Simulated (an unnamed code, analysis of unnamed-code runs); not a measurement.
# V_O (F centre) (+1) in a 108-atom cell of Li2O (Fm-3m), part 2 of 2

Aim: the structure, spin and electronic states of V_O (F centre) in Li2O (Fm-3m) with charge +1. The model is a cell of 108 host atoms with 1 O taken out.

unnamed code; plane-wave PAW DFT, PBE; relaxation and single points of a defect supercell at fixed charge in a uniform background.

So far: Starting point; Relaxation, PBE.

**3. Single point**

Level of this step: plane-wave PAW DFT, PBE; single point of a charged defect supercell on the structure relaxed with PBE (unnamed code).

This run also reports how far each state near the gap is spread, and the spin density at the nuclei.

qp1_M1.point/input.yaml reads:

```yaml
crystal:
  checkpoint: "../qp1_M1.relax_smeared.run"
  host: checkpoint
total_charge: 1
basis:
  ecutwfc: 420
  xc_grid: 2
hamiltonian:
  xc: pbe
kpoints:
  mp_grid: { grid: [1, 1, 1] }
magnetization:
  spin_polarized: true
  initial_magnetization: 1
  spin_locking: { lock_magnetization: hard }
scf:
  occupations: { method: fermi_dirac, width: 0.01 }
  max_iter: 80
output:
  forces: true
  eigenvalues: true
  charged_corrections:
    epsilon: 2.92
    static_epsilon: 7.83
    defect_position: [0.666667, 0.333333, 0.5]
  eigenstates: { localisation: true }
  populations: true
  efg: {}
  band_densities: [{ bands: [v1, v1] }, { bands: [c1, c1] }]
  write_density: true
  write_potential: true
  volumetric_format: npy
checkpoint:
  read: "../qp1_M1.relax_smeared.run"
  write: "../qp1_M1.point.run"
  compress: false
  write_wavefunctions: false
  write_every: 100000
```

On the command line:

```bash
$ dft run input.yaml --threads 4 --pin off --max-ram 7536MiB --backend cpu --events-out ev --progress --plain --runs-dir out
```

Numbers of over 12 decimals in the logs are rounded to 6 here.

The log of the run:

```text
[...]
crystal.checkpoint: the structure is that of <dir>, a `relax` run, at its step 5: its result, under pbe at a charge of 1 e; 107 atoms read, 0 with a starting moment; crystal.structure_sha256 for this input is
[...]
Crystal: 107 atoms, lattice volume = 890.809 Å³
Basis set: ecut = 420 eV, 17457 PW (Γ), exchange–correlation on 144×144×180 points (8 copies of the dense FFT grid, shifted against one another)
Bands: 320, of which v1, the nominal top of the filled ones, is band 213 counted from 1 (212 counted from 0)
Symmetry: 1 space group operations
[...]
k-points: 1
[...]
Starting moments: Σ|m| = 1 μB on 107 of 107 sites; this step starts from the density that it was given
[...]
SCF iter   1: F=—  HF=-34708.772885 eV  |F-HF|=—  |Δ(HF+E_count)|=         —  Δρ=1.92e-6 (↑1.75e-6 ↓1.92e-6)  dr2=5.64e-8  dr2_m=4.15e-10  M=1.000 μB ∫|m|=1.026 μB  β_m=0.30  ethr=4.21e-11  ⟨swp⟩=3.0  Hψ=1493  notcnv=0
[...]
SCF iter   2: F=-34708.772886 eV  HF=-34708.772885 eV  |F-HF|=4.53e-8  |Δ(HF+E_count)|=   3.43e-8  Δρ=1.42e-6 (↑1.30e-6 ↓1.42e-6)  dr2=3.30e-8  dr2_m=2.36e-10  M=1.000 μB ∫|m|=1.026 μB  ethr=1.33e-11  ⟨swp⟩=5.0  Hψ=2334  notcnv=0
SCF 1 converged in 2 iterations: F = -34708.772886 eV  dr2 = 3.30e-8
[...]
SCF converged after 2 iterations
Magnetization: 1.0000 μB (213.0000 up, 212.0000 down)
Absolute magnetization: 1.0268 μB (∫|ρ↑−ρ↓|, with the PAW one-centre terms)
[...]
Per-site moments (μB) at R_I (Å): [(0.000242603, 0.824226), (2.0723872024260125e-5, 0.821415), (-4.850677762458806e-6, 0.814898), [... 104 left out ...]
Free energy (F): -34708.772886 eV
[...]
Internal energy: -34708.772886 eV  (E = F + TS)
E sigma→0 (E₀):  -34708.772886 eV
Fermi energy:    5.254819 (↑ 6.316984, ↓ 4.421669) eV
[...]
--- Forces (eV/Å), atoms counted from 1 ---
  atom   1  Li     0.00389118    -0.00010833    -0.00364366
  atom   2  Li    -0.00166473    -0.00116274     0.00182127
  [... 15 atoms left out ...]
  atom  18  O      0.00037923     0.00183718    -0.00037863
  [... 21 atoms left out ...]
  atom  40  Li     0.00039748     0.00218517    -0.00357939
  [... 2 atoms left out ...]
  atom  43  Li     0.00452588     0.00026984    -0.00340368
  [... 8 atoms left out ...]
  atom  52  Li     0.00069911     0.00302690    -0.00331195
  [... 3 atoms left out ...]
  atom  56  Li    -0.00123681    -0.00341169     0.00307138
  [... 19 atoms left out ...]
  atom  76  Li     0.00130406     0.00064083    -0.00099072
  [... 3 atoms left out ...]
  atom  80  Li    -0.00227489    -0.00095439     0.00185902
  [... 3 atoms left out ...]
  atom  84  O     -0.00098748    -0.00082017     0.00011850
  [... 4 atoms left out ...]
  atom  89  Li    -0.00120361    -0.00126682     0.00443273
  [... 2 atoms left out ...]
  atom  92  Li    -0.00133256    -0.00089734     0.00441473
  [... 15 atoms left out ...]
  max |Σ_I F_I| component: 1.20e-5 eV/Å
--- PAW observables at the nuclei: V_zz in 10²¹ V/m², potentials from the cell's mean, atoms counted from 1 ---
  [... 34 lines on atoms farther from the defect left out ...]
  atom  18  O  V_zz =    +0.226425   η = 0.3567   by run symmetry: allowed
            electrostatic potential = -619.146692 V   contact ρ = 2155.135028 e/Å³   contact ρ_s (e/Å³): all electrons +0.058174, valence +0.071527
  [... 42 lines on atoms farther from the defect left out ...]
  atom  40  Li V_zz =    +0.320603   η = 0.0155   by run symmetry: allowed
[...]
atom  43  Li V_zz =    +0.323438   η = 0.0035   by run symmetry: allowed
[...]
atom  52  Li V_zz =    +0.322692   η = 0.0054   by run symmetry: allowed
[...]
atom  56  Li V_zz =    +0.321908   η = 0.0045   by run symmetry: allowed
[...]
atom  76  Li V_zz =    +0.322128   η = 0.0047   by run symmetry: allowed
[...]
atom  80  Li V_zz =    +0.322062   η = 0.0050   by run symmetry: allowed
[...]
atom  84  O  V_zz =    +0.226145   η = 0.3285   by run symmetry: allowed
[...]
atom  89  Li V_zz =    +0.323363   η = 0.0012   by run symmetry: allowed
[...]
atom  92  Li V_zz =    +0.320569   η = 0.0148   by run symmetry: allowed
[...]
--- Charged-cell corrections in eV (Makov–Payne, q = +1.000 e, ε = 2.920 of the electrons, 7.830 with the ions) ---
[...]
E_corr1          = +0.728367  (monopole, q²α_M/2εL)
  F Makov-Payne    = n/a  (the rows are of the electrons' constant alone; dft place-levels tells what screens the charge)
[...]
--- Band table (eV) ---
[...]
--- Löwdin populations: 107 sites ---
  site symbol       q [e]    m [muB]
     0     Li      2.2765     0.0001
     1     Li      2.2753     0.0001
  [... 15 atoms left out ...]
    17      O      7.2847     0.0149
  [... 21 atoms left out ...]
    39     Li      2.3287     0.0798
  [... 2 atoms left out ...]
    42     Li      2.3176     0.0692
  [... 8 atoms left out ...]
    51     Li      2.3272     0.0779
  [... 3 atoms left out ...]
    55     Li      2.3275     0.0783
  [... 19 atoms left out ...]
    75     Li      2.3274     0.0781
  [... 3 atoms left out ...]
    79     Li      2.3275     0.0782
  [... 3 atoms left out ...]
    83      O      7.2848     0.0149
  [... 4 atoms left out ...]
    88     Li      2.3177     0.0692
  [... 2 atoms left out ...]
    91     Li      2.3287     0.0799
  [... 15 atoms left out ...]
  spilling = 0.013513 (of n_electrons = 425.000000)
--- Band densities, each state counted as filled ---
  window                                       electrons  max residual (eV)  cut levels
  bands: [v1, v1]                    1.000000 + 1.000000             2.4e-4           0
  bands: [c1, c1]                    1.000000 + 1.000000             4.0e-5           0
```

Wall time 18 s (4 threads of Intel Xeon Platinum 8488C (Sapphire Rapids), shared host); peak memory 1.8 GiB.

From eigenstates.tsv, first k-point; energies on the run's zero. The participation number counts the atoms that a state is spread over, of 107; bands count from 0.

```tsv
spin	band	energy (eV)	occupation	participation	largest share on	share
down	206	2.589	1.00	28.1	O87	0.09
down	207	2.599	1.00	23.1	O36	0.07
down	208	2.600	1.00	23.4	O54	0.06
down	209	2.817	1.00	39.7	O3	0.04
down	210	2.833	1.00	32.3	O3	0.05
down	211	2.834	1.00	32.3	O3	0.05
down	212	6.002	0.00	13.7	Li40	0.10
down	213	8.223	0.00	97.8	Li41	0.02
down	214	8.414	0.00	67.3	Li43	0.04
down	215	8.550	0.00	73.7	Li43	0.04
down	216	8.672	0.00	55.4	Li56	0.05
up	207	2.595	1.00	22.9	O36	0.07
up	208	2.596	1.00	23.3	O54	0.06
up	209	2.814	1.00	39.4	O3	0.04
up	210	2.831	1.00	31.8	O3	0.05
up	211	2.832	1.00	31.9	O3	0.05
up	212	4.508	1.00	13.4	Li40	0.10
up	213	8.126	0.00	29.4	Li43	0.10
up	214	8.204	0.00	98.9	Li41	0.02
up	215	8.297	0.00	29.4	Li40	0.10
up	216	8.313	0.00	24.4	Li52	0.09
up	217	8.664	0.00	82.4	Li58	0.02
```

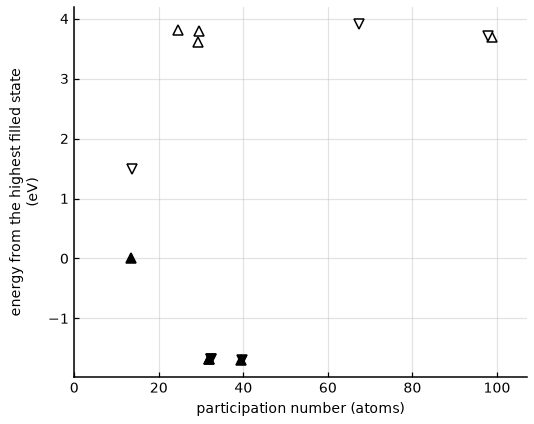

States next to the filling edge at the first k-point: energy against spread. Filled marks are occupied, open marks empty; triangles up and down are the spins.

Under PBE at the zone centre alone, the highest filled state is spin up, spread over 13 of 107 atoms, and the lowest empty one, 1.49 eV above it, is spin down, spread over 14 of 107 atoms.

Valence electrons by atom (Löwdin), nearest atoms first, with the excess over far atoms of the same element, which can also hold differences between inequivalent host sites (the log counts sites from 0):

```tsv
atom	distance from the centre (Å)	electrons	excess
Li89	2.19	2.318	0.041
Li43	2.19	2.318	0.041
Li76	2.19	2.327	0.051
Li80	2.19	2.327	0.051
Li40	2.19	2.329	0.052
Li92	2.19	2.329	0.052
Li56	2.19	2.328	0.051
Li52	2.20	2.327	0.051
```

The atoms' spheres hold 0.20 of the 1 μB, none over 0.02 μB.

Contact couplings A = (2/3) μ0 ge μB gN μN ρs / (2S h), for each element's most abundant magnetic isotope:

```tsv
atom	isotope	distance from the centre (Å)	contact spin density (e/Å³)	A (MHz)
Li40	7Li	2.19	0.0819	21.1
Li92	7Li	2.19	0.0818	21.1
Li56	7Li	2.19	0.0798	20.6
Li80	7Li	2.19	0.0798	20.5
Li76	7Li	2.19	0.0797	20.5
Li52	7Li	2.20	0.0793	20.4
Li43	7Li	2.19	0.0701	18.0
Li89	7Li	2.19	0.0701	18.0
O69	17O	3.27	0.0700	-6.3
O9	17O	3.26	0.0700	-6.3
```

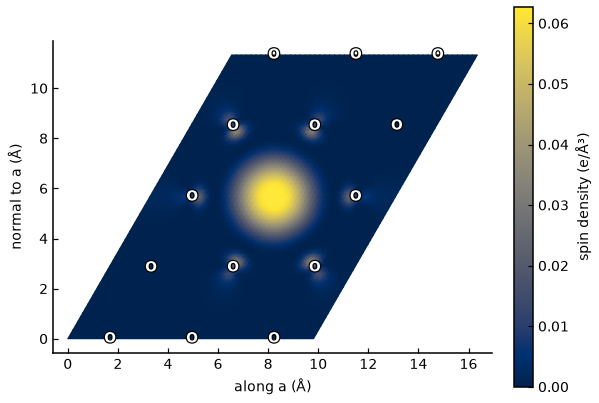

Spin density in the ac plane at fractional y = 0.333, through the centre, with atoms of O within 0.45 Å of it.

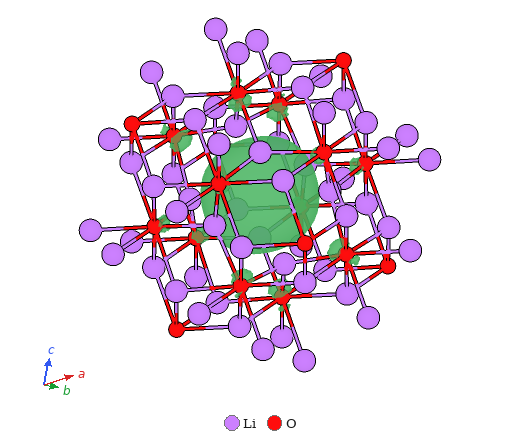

Surface of spin density = 0.013 e/Å³, which holds about 70 % of the integral of its size. Atoms within 5.5 Å of the centre are drawn.

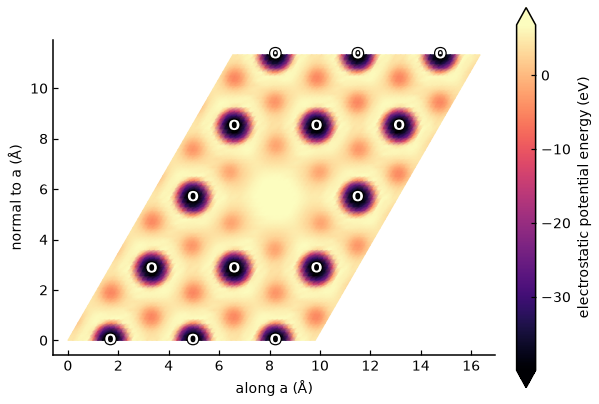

Electrostatic potential energy in the ac plane at fractional y = 0.333, through the centre, with atoms of O within 0.45 Å of it. With pseudopotentials it is smooth inside the atoms' cores, unlike the true potential.

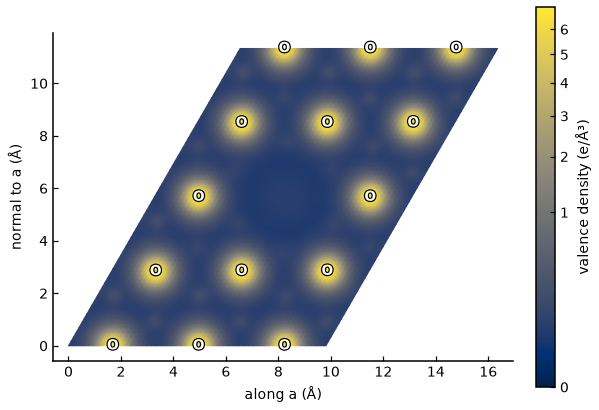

Valence density in the ac plane at fractional y = 0.333, through the centre, with atoms of O within 0.45 Å of it. It is the smooth field of the valence electrons, not physical close to the nuclei. The colour scale is stretched toward low values.

From the caveats of place-levels on the PBE run of this state at the zone centre alone, each cut to its opening words:

- charge +1 (1 μB): its only k-point is the zone centre, where a defect's energies can be off by tenths of an eV or more
- charge +1 (1 μB): its displacements don't fall off away from the defect: farther atoms stand 0.02 Å off the host's places
- charge +1 (1 μB): flagged: stability check not made

**4. Summary of results**

| Property | Result |
| --- | --- |
| charge | +1 |
| total moment | 1.00 μB, locked in the input |
| energy gained in the first finished relaxation of this state as set up | 1.98 eV, from the randomly displaced start |
| largest displacement from the ideal sites | 0.19 Å |
| atoms nearest to the centre | Li 2.19, Li 2.19, Li 2.19, Li 2.19, Li 2.19, Li 2.19, Li 2.19, Li 2.20 Å |
| highest filled state at the first k-point | spin up, spread over 13 of 107 atoms |
| lowest empty state at the first k-point | 1.49 eV above it, spin down, spread over 14 of 107 atoms |
| largest contact hyperfine coupling | 21 MHz (7Li, Li40) |

In words: At charge +1 the cell relaxes by 1.98 eV from its start (a figure that depends in part on that start) in its first finished relaxation; after the last one (PBE) atoms stand up to 0.19 Å from the ideal sites; at the first k-point the highest filled state is spread over 13 of 107 atoms and the lowest empty one lies 1.49 eV above it. place-levels (PBE) holds charge +1 at 1 μB. The energy fell by 1.985 eV from the randomly displaced start; against the sites as typed, Li52 ends farthest off, by 0.19 Å, once the mean shift is taken out. Against a neutral run at the same places, place-levels reads the difference in charge as narrow (0.88 Å where it is widest against the cell, wide from 1.39 Å); the carrier so read can be that of either run. What this leaves open: sampling at the zone centre alone can move energies of charged and open-shell states by tenths of an eV or more in cells of this size; PBE makes the gap too small and tends to spread out bound carriers.

[Logs are printed without paths, hosts, clocks, repeated set-up lines and the standing remarks that a program may print on its own settings, such as how far it seeks lower states.]

[Hosts, paths, dates, database ids (printed as entryN), source tags and the programs' standing remarks are cut or masked in the printed files.]

[A defect's name tells the site on which it was built; relaxed atoms can leave that site.]

[For some hosts the program warned that the k-mesh of the response run may be too coarse for force constants and the static dielectric constant; such warnings are not shown here.]
